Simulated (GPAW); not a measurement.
# Near-edge structure at the Se K edge of MgSe (Fm-3m), part 2 of 3

Aim: the near-edge shape at the Se K edge of MgSe (Fm-3m), and what the core hole does to it.

GPAW 26.7.0; X-ray absorption from dipole matrix elements to empty bands, plane-wave PAW revPBE.

So far. Step 2 (Ground state of the crystal): The mesh shows a gap of 1.94 eV, so the hole is first treated in a charged cell, without the excited electron. Step 3 (Spectrum without a core hole, Se atom 1): Main maxima below 30 eV (height): 7.2 eV (1.78), 17.2 eV (1.37), 22.8 eV (0.82) and 29.6 eV (0.96). A K edge sees empty p states on the absorber.

The database entry behind the starting cell differs from later determinations by our own check (0.1 to 0.3 % short, probably kX units), so it need not match the best structure at ambient conditions.

### 5. Spectrum with FCH, Se atom 1

The holes are 5.5 Å apart. In GPAW the data set carries the hole's charge, so charge=0 means a charged cell and charge=-1 a neutral one. The excited electron is left out and a uniform background balances the charge. After the field has converged, empty bands are computed with the density fixed and the dipole matrix elements are summed.

The input, xas.py:

```python
import numpy as np
from ase import Atoms
from ase.parallel import parprint, paropen
from gpaw import GPAW, PW, FermiDirac, Mixer, MixerDif, setup_paths
from gpaw.test import gen
setup_paths.insert(0, '.')
gen('Se', name='fch1s', xcname='revPBE', corehole=(1, 0, 1), write_xml=True)
from gpaw.mpi import world
world.barrier()

atoms = Atoms('Se4Mg4',
    cell=[[0, -5.451, 0],
     [-5.451, 0, 0],
     [0, 0, -5.451]],
    scaled_positions=[[0.5, 0.5, 0.5],
     [0, 0.5, 0],
     [0.5, 0, 0],
     [0, 0, 0.5],
     [0, 0, 0],
     [0.5, 0, 0.5],
     [0, 0.5, 0.5],
     [0.5, 0.5, 0]],
    pbc=True)
atoms.calc = calc = GPAW(legacy_gpaw=True, mode=PW(430, force_complex_dtype=True), xc='revPBE', setups={0: 'fch1s'},
    kpts={'size': (4, 4, 4), 'gamma': True}, occupations=FermiDirac(0.02),
    charge=0, mixer=Mixer(0.1, 5, 50), maxiter=150,
    convergence={'density': 0.0001, 'eigenstates': 1e-6}, txt='scf.txt')
energy = atoms.get_potential_energy() + calc.get_reference_energy()
ef = calc.get_fermi_level()
out = dict(energy=energy, fermi=ef, forces=atoms.get_forces().tolist())
parprint(f'all-electron energy {energy:.4f} eV, Fermi level {ef:.4f} eV')
ev = np.array([[calc.get_eigenvalues(k, s) for k in range(len(calc.get_ibz_k_points()))] for s in range(calc.get_number_of_spins())])
out['homo'], out['lumo'], out['counts'] = ev[ev < ef].max(), ev[ev > ef].min(), sorted(set((ev < ef).sum((0, 2)).tolist()))
out['filled'] = (ev[:, 0] < ef).sum(1).tolist()

from ase.units import Ha
from gpaw.xas import dipole_matrix_elements
nb = int(calc.get_number_of_electrons() / 2) + 99
top, nb = nb, nb + 8 + nb // 12
nscf = calc.fixed_density(kpts={'size': (4, 4, 4), 'gamma': True}, nbands=nb,
    convergence={'bands': top, 'eigenstates': 5e-3}, maxiter=60, txt='nscf.txt')
cell = atoms.cell.array
ops = [cell.T @ U.T @ np.linalg.inv(cell.T) for U in nscf.wfs.kd.symmetry.op_scc]
filled = [32]  # bands filled in the ground state, by spin
E = np.arange(-6, 34, 0.1)
fwhm = np.interp(E, [4, 25], [2.33, 3.5])
Y, X, zero, highest = 0, 0, 1e9, 1e9
for spin in range(nscf.get_number_of_spins()):
    wfs = nscf.wfs
    mine = wfs.bd.get_slice()  # this rank's bands
    A = dipole_matrix_elements(wfs.setups[0])
    eps = np.zeros((wfs.kd.nibzkpts, nb))
    d = np.zeros((3, A.shape[1], wfs.kd.nibzkpts, nb), complex)
    for kpt in wfs.kpt_u:
        if kpt.s == spin and 0 in kpt.P_ani:
            eps[kpt.k, mine] = kpt.eps_n * Ha
            d[:, :, kpt.k, mine] = (kpt.weight * wfs.nspins / 2) ** 0.5 * np.inner(A, kpt.P_ani[0])
    world.sum(eps)
    world.sum(d)
    T = np.einsum('amkn,bmkn->abkn', d, d.conj()).real
    T = sum(np.einsum('ai,ijkn,bj->abkn', R, T, R) for R in ops) / len(ops)
    empty = np.ones_like(eps, bool) & (np.arange(nb) >= filled[spin])
    zero, highest = min(zero, eps[empty].min()), min(highest, eps[:, top - 1].min())
    lines = [(eps, T, empty)] if spin == 0 else lines + [(eps, T, empty)]
for eps, T, empty in lines:
    f = np.einsum('aakn->akn', T).reshape(3, -1)
    x = eps.ravel() - zero
    w = np.interp(x, E, fwhm) / 2.35482
    g = np.exp(-0.5 * ((E[:, None] - x) / w) ** 2) / (w * (2 * np.pi) ** 0.5)
    Y = Y + (f * empty.ravel()) @ g.T
    X = X + (f * ~empty.ravel()) @ g.T
out.update(E=E.round(2).tolist(), xas=Y.tolist(), xes=X.tolist(), zero=zero, valid=highest - zero, nk=len(eps), nb=nb)
for i in range(0, len(E), 10):
    parprint(f'{E[i]:7.2f}', *(f'{v:10.3e}' for v in Y[:, i]))
import json
with paropen('out.json', 'w') as f:
    json.dump(out, f)
```

Command:

```bash
$ OMP_NUM_THREADS=1 mpirun -n 4 gpaw python xas.py
```

Numbers of over 12 decimals in the logs are rounded to 6 here.

The program printed:

```text
Input parameters:
  convergence: {density: 0.0001,
                eigenstates: 1e-06}
  kpts: {gamma: True,
         size: (4, 4, 4)}
  maxiter: 150
  mixer: {backend: pulay,
          beta: 0.1,
          method: separate,
          nmaxold: 5,
          weight: 50}
  mode: {ecut: 430.0,
         force_complex_dtype: True,
         name: pw}
  occupations: {fixmagmom: False,
                name: fermi-dirac,
                width: 0.02}
  setups: {0: fch1s}
  xc: revPBE

Initialize ...

[... PAW data sets ...]

Reference energy: -273535.731786  # eV

Spin-paired calculation

[... convergence settings ...]
Symmetries present (total): 48
  [... symmetry matrices ...]

64 k-points: 4 x 4 x 4 Monkhorst-Pack grid + [1/8,1/8,1/8]
10 k-points in the irreducible part of the Brillouin zone
       k-points in crystal coordinates                weights
   0:     0.00000000    0.00000000    0.00000000          1/64
   1:     0.25000000    0.00000000    0.00000000          6/64
   2:     0.25000000    0.25000000    0.00000000         12/64
   3:     0.25000000    0.25000000    0.25000000          8/64
   4:     0.50000000    0.00000000    0.00000000          3/64
   5:     0.50000000    0.25000000    0.00000000         12/64
   6:     0.50000000    0.25000000    0.25000000         12/64
   7:     0.50000000    0.50000000    0.00000000          3/64
   8:     0.50000000    0.50000000    0.25000000          6/64
   9:     0.50000000    0.50000000    0.50000000          1/64

Wave functions: Plane wave expansion
  Cutoff energy: 430.000 eV
  Number of coefficients (min, max): 3234, 3328
  Pulay-stress correction: 0.000000 eV/Ang^3 (de/decut=0.000000)
  Using FFTW library
  Wavefunction extrapolation:
    Improved wavefunction reuse through dual PAW basis

Occupation numbers: Fermi-Dirac:
  width: 0.0200  # eV

Eigensolver
   Davidson(niter=2)

Densities:
  Coarse grid: 27*27*27 grid
  Fine grid: 54*54*54 grid
  Total Charge: 1.000000

Density mixing:
  Method: separate
  Backend: pulay
  Linear mixing parameter: 0.1
  old densities: 5
  Width of damping distribution: 1.1
  Damping of long wavelength oscillations: 50

[... Hamiltonian set-up ...]
Number of atoms: 8
Number of atomic orbitals: 48
Number of bands in calculation: 43
Number of valence electrons: 64
Bands to converge: occupied

... initialized

Initializing position-dependent things.

Density initialized from atomic densities
Creating initial wave functions:
  43 bands from LCAO basis set

         Se     Mg
       Mg     Se

         Mg     Se
       Se     Mg

Atomic positions and initial magnetic moments

Positions:
   0 Se    -2.725500   -2.725500   -2.725500    ( 0.0000,  0.0000,  0.0000)
   1 Se    -2.725500    0.000000    0.000000    ( 0.0000,  0.0000,  0.0000)
   2 Se     0.000000   -2.725500    0.000000    ( 0.0000,  0.0000,  0.0000)
   3 Se     0.000000    0.000000   -2.725500    ( 0.0000,  0.0000,  0.0000)
   4 Mg     0.000000    0.000000    0.000000    ( 0.0000,  0.0000,  0.0000)
   5 Mg     0.000000   -2.725500   -2.725500    ( 0.0000,  0.0000,  0.0000)
   6 Mg    -2.725500    0.000000   -2.725500    ( 0.0000,  0.0000,  0.0000)
   7 Mg    -2.725500   -2.725500    0.000000    ( 0.0000,  0.0000,  0.0000)

Unit cell:
           periodic     x           y           z      points  spacing
  1. axis:    yes    0.000000   -5.451000    0.000000    27     0.2019
  2. axis:    yes   -5.451000    0.000000    0.000000    27     0.2019
  3. axis:    yes    0.000000    0.000000   -5.451000    27     0.2019

  Lengths:   5.451000   5.451000   5.451000
  Angles:   90.000000  90.000000  90.000000

Effective grid spacing dv^(1/3) = 0.2019

iter:   1   -45.889265
iter:   2   -45.545409   -0.62  -1.22
iter:   3   -44.826573   -1.05  -1.28
iter:   4   -44.839630   -1.58  -1.58
iter:   5   -44.877483   -1.69  -1.72
iter:   6   -44.877899   -2.28  -2.40
iter:   7   -44.872634c  -3.67  -2.48
iter:   8   -44.872232c  -4.43  -2.92
iter:   9   -44.872112c  -4.73  -3.07
iter:  10   -44.872089c  -5.37  -3.61
iter:  11   -44.872084c  -6.53c -3.77
iter:  12   -44.872093c  -6.51c -3.82
iter:  13   -44.872088c  -7.34c -3.93
iter:  14   -44.872089c  -6.84c -4.01c

Converged after 14 iterations.

Dipole moment: (-0.000000, -0.000000, -0.000000) |e|*Ang

Energy contributions relative to reference atoms: (reference = -273535.731786)

Kinetic:        +30.463465
Potential:      -41.295460
External:        +0.000000
XC:             -33.695864
Entropy (-ST):   -0.000000
Local:           -0.344230
SIC:             +0.000000
--------------------------
Free energy:    -44.872089
Extrapolated:   -44.872089

Showing only first 2 kpts
 Kpt  Band  Eigenvalues  Occupancy
  0    30      5.00758    2.00000
  0    31      5.00758    2.00000
  0    32      6.99091    0.00000
  0    33      6.99091    0.00000

  1    30      4.71420    2.00000
  1    31      4.71420    2.00000
  1    32      7.64254    0.00000
[...]
Fermi level: 5.84072

Gap: 1.983 eV
Transition (v -> c):
  (s=0, k=0, n=31, [0.00, 0.00, 0.00]) -> (s=0, k=0, n=32, [0.00, 0.00, 0.00])
No difference between direct/indirect transitions

Forces in eV/Ang:
  0 Se   -0.00000    0.00000    0.00000
  1 Se    0.00000    0.00000    0.00000
  2 Se    0.00000    0.00000    0.00000
  3 Se    0.00000    0.00000    0.00000
  4 Mg   -0.00000    0.00000    0.00000
  5 Mg    0.00000   -0.00000   -0.00000
  6 Mg   -0.00000    0.00000   -0.00000
  7 Mg   -0.00000   -0.00000    0.00000
Scalar-relativistic atomic revPBE calculation for Se (Selenium, Z=34)
Core hole in 1s state (1s occupation: 1.0)
600 radial gridpoints.
|------------------------------------------------|
|------------------------------------------------|
[... the atom generator's iteration count ...]

Energy contributions:
-------------------------
Kinetic:    +1995.481574
XC:           -77.482639
Potential:  -3880.559657
-------------------------
Total:      -1962.560722

state      eigenvalue         ekin         rmax
-----------------------------------------------
1s^1.0 :  -474.677942   596.411018        0.029
2s^2.0 :   -62.893961   119.786899        0.161
2p^6.0 :   -56.458666   117.817713        0.128
3s^2.0 :    -8.982518    28.659067        0.489
3p^6.0 :    -6.776275    26.373243        0.482
3d^10.0:    -2.886747    21.574641        0.430
4s^2.0 :    -1.097571     4.389186        1.424
4p^4.0 :    -0.642289     3.127028        1.630
-----------------------------------------------
(units: Bohr and Hartree)

Generating PAW setup
Kinetic energy of the core from tauc = 1996.649914
Cutoffs:
rc(s)=1.600
rc(p)=1.900
rc(d)=1.600
rc(vbar)=1.440
rc(comp)=1.600
rc(nct)=1.900

Kinetic energy of the core states: 1974.195091
Charge: 1.0
Core electrons: 27.0
Valence electrons: 6.0
Pseudo-core charge: 0.682407
Shape function alpha=3.906
Pseudo-electron charge 7.106942
state    eigenvalue         norm
--------------------------------
4s(2) :    -1.097571     1.139353
*s    :    -0.097571
4p(4) :    -0.642289     1.036457
*p    :     0.357711
*d    :     0.000000
--------------------------------

Diagonalizing with gridspacing h=0.050

state   all-electron     PAW
-------------------------------
4s:      -1.097571    -1.098211
4p:      -0.642289    -0.642865
*d:                   -0.134155
*f:                   -0.020051
-------------------------------
all-electron energy -273580.6039 eV, Fermi level 5.8407 eV
[...]
31.00  8.059e-08  8.059e-08  8.059e-08
  32.00  7.846e-08  7.846e-08  7.846e-08
  33.00  8.281e-08  8.281e-08  8.281e-08
```

Wall time 24 s (4 MPI ranks of Intel Xeon Platinum 8488C (Sapphire Rapids), shared host); peak memory 0.24 GiB; 93 s of CPU time.

The Se K spectrum, Se atom 1, full core hole (charged cell) (energy from the lowest empty level; intensity scaled to a mean of 1 over the first 20 eV):

```csv
E (eV),intensity
-2.0,0.00
-0.5,0.03
1.0,0.27
2.5,0.75
4.0,1.15
5.5,1.61
7.0,1.77
8.5,1.31
10.0,0.89
11.5,0.68
13.0,0.68
14.5,0.98
16.0,1.16
17.5,1.01
19.0,0.86
20.5,0.73
22.0,0.74
23.5,0.72
25.0,0.75
26.5,0.82
28.0,0.86
```

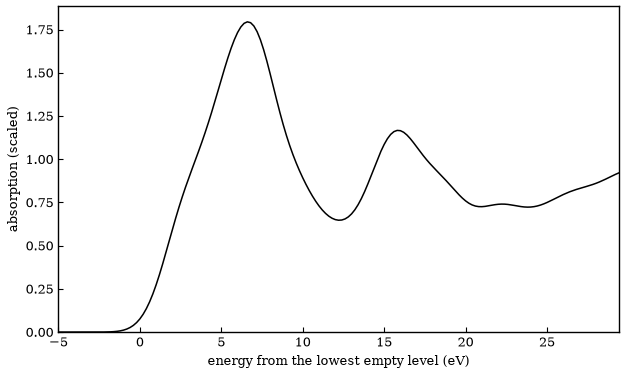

The Se K edge, Se atom 1, full core hole (charged cell): main maxima at 6.6 and 15.8 eV.

Main maxima below 28 eV (height): 6.6 eV (1.79) and 15.8 eV (1.17). 

### 6. Reference energy of the cell

The cell and mesh change for the next run, so it gets a reference energy of its own.

The input, scf.py:

```python
import numpy as np
from ase import Atoms
from ase.parallel import parprint, paropen
from gpaw import GPAW, PW, FermiDirac, Mixer, MixerDif, setup_paths
from gpaw.test import gen
setup_paths.insert(0, '.')
gen('Se', name='nch1s', xcname='revPBE', corehole=(1, 0, 0), write_xml=True)
from gpaw.mpi import world
world.barrier()

atoms = Atoms('SeMg',
    cell=[[0, 2.7255, 2.7255],
     [2.7255, 0, 2.7255],
     [2.7255, 2.7255, 0]],
    scaled_positions=[[0.5, 0.5, 0.5],
     [0, 0, 0]],
    pbc=True)
atoms.calc = calc = GPAW(legacy_gpaw=True, mode=PW(430, force_complex_dtype=True), xc='revPBE', setups={0: 'nch1s'},
    kpts={'size': (6, 6, 6), 'gamma': True}, occupations=FermiDirac(0.02),
    charge=0, mixer=Mixer(0.1, 5, 50), maxiter=150,
    convergence={'density': 0.0001, 'eigenstates': 1e-6}, txt='scf.txt')
energy = atoms.get_potential_energy() + calc.get_reference_energy()
ef = calc.get_fermi_level()
out = dict(energy=energy, fermi=ef, forces=atoms.get_forces().tolist())
parprint(f'all-electron energy {energy:.4f} eV, Fermi level {ef:.4f} eV')
ev = np.array([[calc.get_eigenvalues(k, s) for k in range(len(calc.get_ibz_k_points()))] for s in range(calc.get_number_of_spins())])
out['homo'], out['lumo'], out['counts'] = ev[ev < ef].max(), ev[ev > ef].min(), sorted(set((ev < ef).sum((0, 2)).tolist()))
out['filled'] = (ev[:, 0] < ef).sum(1).tolist()
import json
with paropen('out.json', 'w') as f:
    json.dump(out, f)
```

Command:

```bash
$ OMP_NUM_THREADS=1 mpirun -n 4 gpaw python scf.py
```

The program printed:

```text
Input parameters:
  convergence: {density: 0.0001,
                eigenstates: 1e-06}
  kpts: {gamma: True,
         size: (6, 6, 6)}
  maxiter: 150
  mixer: {backend: pulay,
          beta: 0.1,
          method: separate,
          nmaxold: 5,
          weight: 50}
  mode: {ecut: 430.0,
         force_complex_dtype: True,
         name: pw}
  occupations: {fixmagmom: False,
                name: fermi-dirac,
[...]
--------------------------------
4s(2) :    -0.632740     1.089437
*s    :     0.367260
4p(4) :    -0.237876     1.026974
*p    :     0.762124
*d    :     0.000000
--------------------------------

Diagonalizing with gridspacing h=0.050

state   all-electron     PAW
-------------------------------
4s:      -0.632740    -0.633239
4p:      -0.237876    -0.238247
*d:                    0.036915
*f:                    0.071179
-------------------------------
all-electron energy -71567.0170 eV, Fermi level 5.6937 eV
[key lines of the parts left out:]
Converged after 11 iterations.
Dipole moment: (0.000000, 0.000000, 0.000000) |e|*Ang
Free energy:     -7.050792
Fermi level: 5.69372
```

Elapsed: 4.4 s, on 4 MPI ranks; peak memory 0.17 GiB; 16 s of CPU time.

### 7. Spectrum with FCH, Se atom 1

A smaller cell brings the holes closer; here they are 3.9 Å apart.

Changed against the first core-hole run: supercell atoms from 8 to 2; the field's mesh follows (4×4×4 to 6×6×6).

xas.py, as its differences from that of step 5:

```diff
@@ -10,17 +10,11 @@
 
-atoms = Atoms('Se4Mg4',
-    cell=[[0, -5.451, 0],
-     [-5.451, 0, 0],
-     [0, 0, -5.451]],
+atoms = Atoms('SeMg',
+    cell=[[0, 2.7255, 2.7255],
+     [2.7255, 0, 2.7255],
+     [2.7255, 2.7255, 0]],
     scaled_positions=[[0.5, 0.5, 0.5],
-     [0, 0.5, 0],
-     [0.5, 0, 0],
-     [0, 0, 0.5],
-     [0, 0, 0],
-     [0.5, 0, 0.5],
-     [0, 0.5, 0.5],
-     [0.5, 0.5, 0]],
+     [0, 0, 0]],
     pbc=True)
 atoms.calc = calc = GPAW(legacy_gpaw=True, mode=PW(430, force_complex_dtype=True), xc='revPBE', setups={0: 'fch1s'},
-    kpts={'size': (4, 4, 4), 'gamma': True}, occupations=FermiDirac(0.02),
+    kpts={'size': (6, 6, 6), 'gamma': True}, occupations=FermiDirac(0.02),
     charge=0, mixer=Mixer(0.1, 5, 50), maxiter=150,
@@ -37,9 +31,10 @@
 from gpaw.xas import dipole_matrix_elements
-nb = int(calc.get_number_of_electrons() / 2) + 99
-top, nb = nb, nb + 8 + nb // 12
-nscf = calc.fixed_density(kpts={'size': (4, 4, 4), 'gamma': True}, nbands=nb,
-    convergence={'bands': top, 'eigenstates': 5e-3}, maxiter=60, txt='nscf.txt')
+nb = int(calc.get_number_of_electrons() / 2) + 27
+top = nb
+nscf = calc.fixed_density(kpts={'size': (6, 6, 6), 'gamma': True},
+    convergence={'eigenstates': 1.0}, txt='nscf.txt')
+nscf.diagonalize_full_hamiltonian(nbands=nb)
 cell = atoms.cell.array
 ops = [cell.T @ U.T @ np.linalg.inv(cell.T) for U in nscf.wfs.kd.symmetry.op_scc]
-filled = [32]  # bands filled in the ground state, by spin
+filled = [8]  # bands filled in the ground state, by spin
 E = np.arange(-6, 34, 0.1)
```

Command:

```bash
$ OMP_NUM_THREADS=1 mpirun -n 4 gpaw python xas.py
```

The program printed:

```text
Input parameters:
  convergence: {density: 0.0001,
                eigenstates: 1e-06}
  kpts: {gamma: True,
         size: (6, 6, 6)}
  maxiter: 150
  mixer: {backend: pulay,
          beta: 0.1,
          method: separate,
          nmaxold: 5,
          weight: 50}
  mode: {ecut: 430.0,
         force_complex_dtype: True,
         name: pw}
  occupations: {fixmagmom: False,
                name: fermi-dirac,
[...]
*p    :     0.357711
*d    :     0.000000
--------------------------------

Diagonalizing with gridspacing h=0.050

state   all-electron     PAW
-------------------------------
4s:      -1.097571    -1.098211
4p:      -0.642289    -0.642865
*d:                   -0.134155
*f:                   -0.020051
-------------------------------
all-electron energy -58879.9688 eV, Fermi level 5.0777 eV
[...]
32.00  6.544e-08  6.544e-08  6.544e-08
  33.00  6.430e-08  6.430e-08  6.430e-08
[key lines of the parts left out:]
Converged after 11 iterations.
Dipole moment: (0.000000, 0.000000, 0.000000) |e|*Ang
Free energy:    -24.132865
Fermi level: 5.07768
```

Run time: 8.2 s. Hardware: 4 MPI ranks; peak memory 0.25 GiB.

These settings depart from the first run's and aren't meant as converged.

Against the first run the r.m.s. difference is 12 %. The highest intensity below 24 eV goes from 6.6 eV (1.79) to 6.2 eV (1.92).

```csv
E (eV),first run,this run
-2.0,0.00,0.00
-0.5,0.03,0.03
1.0,0.27,0.31
2.5,0.75,0.77
4.0,1.15,1.12
5.5,1.61,1.76
7.0,1.77,1.64
8.5,1.31,1.00
10.0,0.89,0.87
11.5,0.68,0.76
13.0,0.68,0.71
14.5,0.98,0.88
16.0,1.16,1.39
17.5,1.01,1.18
19.0,0.86,0.75
20.5,0.73,0.73
22.0,0.74,0.80
23.5,0.72,0.74
25.0,0.75,0.65
26.5,0.82,0.73
28.0,0.86,0.90
```

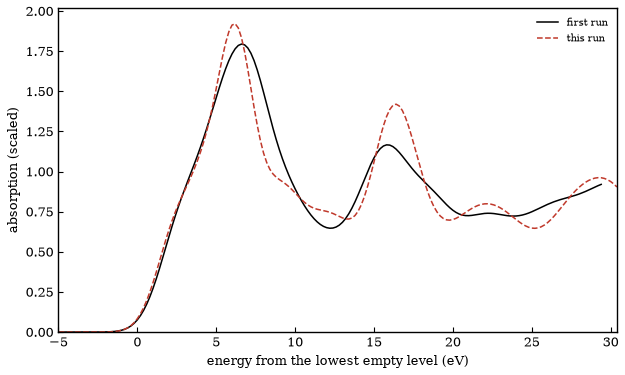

This run beside the first core-hole run.

### 8. Supercell without a hole, the energy reference

The cell, mesh and cutoff change for the next run, so it gets a reference energy of its own.

scf.py, as its differences from that of step 6:

```diff
@@ -10,11 +10,17 @@
 
-atoms = Atoms('SeMg',
-    cell=[[0, 2.7255, 2.7255],
-     [2.7255, 0, 2.7255],
-     [2.7255, 2.7255, 0]],
+atoms = Atoms('Se4Mg4',
+    cell=[[0, -5.451, 0],
+     [-5.451, 0, 0],
+     [0, 0, -5.451]],
     scaled_positions=[[0.5, 0.5, 0.5],
-     [0, 0, 0]],
+     [0, 0.5, 0],
+     [0.5, 0, 0],
+     [0, 0, 0.5],
+     [0, 0, 0],
+     [0.5, 0, 0.5],
+     [0, 0.5, 0.5],
+     [0.5, 0.5, 0]],
     pbc=True)
-atoms.calc = calc = GPAW(legacy_gpaw=True, mode=PW(430, force_complex_dtype=True), xc='revPBE', setups={0: 'nch1s'},
-    kpts={'size': (6, 6, 6), 'gamma': True}, occupations=FermiDirac(0.02),
+atoms.calc = calc = GPAW(legacy_gpaw=True, mode=PW(200, force_complex_dtype=True), xc='revPBE', setups={0: 'nch1s'},
+    kpts={'size': (4, 4, 4), 'gamma': True}, occupations=FermiDirac(0.02),
     charge=0, mixer=Mixer(0.1, 5, 50), maxiter=150,
```

Command:

```bash
$ OMP_NUM_THREADS=1 mpirun -n 4 gpaw python scf.py
```

The program printed:

```text
Input parameters:
  convergence: {density: 0.0001,
                eigenstates: 1e-06}
  kpts: {gamma: True,
         size: (4, 4, 4)}
  maxiter: 150
  mixer: {backend: pulay,
          beta: 0.1,
          method: separate,
          nmaxold: 5,
          weight: 50}
  mode: {ecut: 200.0,
         force_complex_dtype: True,
         name: pw}
  occupations: {fixmagmom: False,
                name: fermi-dirac,
[...]
4s(2) :    -0.632740     1.089437
*s    :     0.367260
4p(4) :    -0.237876     1.026974
*p    :     0.762124
*d    :     0.000000
--------------------------------

Diagonalizing with gridspacing h=0.050

state   all-electron     PAW
-------------------------------
4s:      -0.632740    -0.633239
4p:      -0.237876    -0.238247
*d:                    0.036915
*f:                    0.071179
-------------------------------
all-electron energy -286266.1413 eV, Fermi level 5.7068 eV
[key lines of the parts left out:]
Converged after 11 iterations.
Dipole moment: (-0.000000, -0.000000, -0.000000) |e|*Ang
Free energy:    -26.279204
Fermi level: 5.70677
```

Elapsed: 5.7 s, on 4 MPI ranks; peak memory 0.17 GiB.

The run finished; it serves as a test, and its numbers are not taken as the result.

(Part 2 of 3 ends here.)

[Banner, clock and machine lines of the logs are left out without a mark of their own.]

[Logs are printed without paths, hosts, clocks, repeated set-up lines and the standing remarks that a program may print on its own settings, such as how far it seeks lower states.]

[Hosts, paths, dates, database ids (printed as entryN), source tags and the programs' standing remarks are cut or masked in the printed files.]

[Lists of maxima count a maximum above −3 eV only where it reaches 4 % of the highest in the window and stands out from its surroundings by 2 % of it (1.5 % where it reaches 55 %); shoulders and weaker maxima are passed over, and of the rest the first, up to two pre-edge ones and the few strongest are named.]
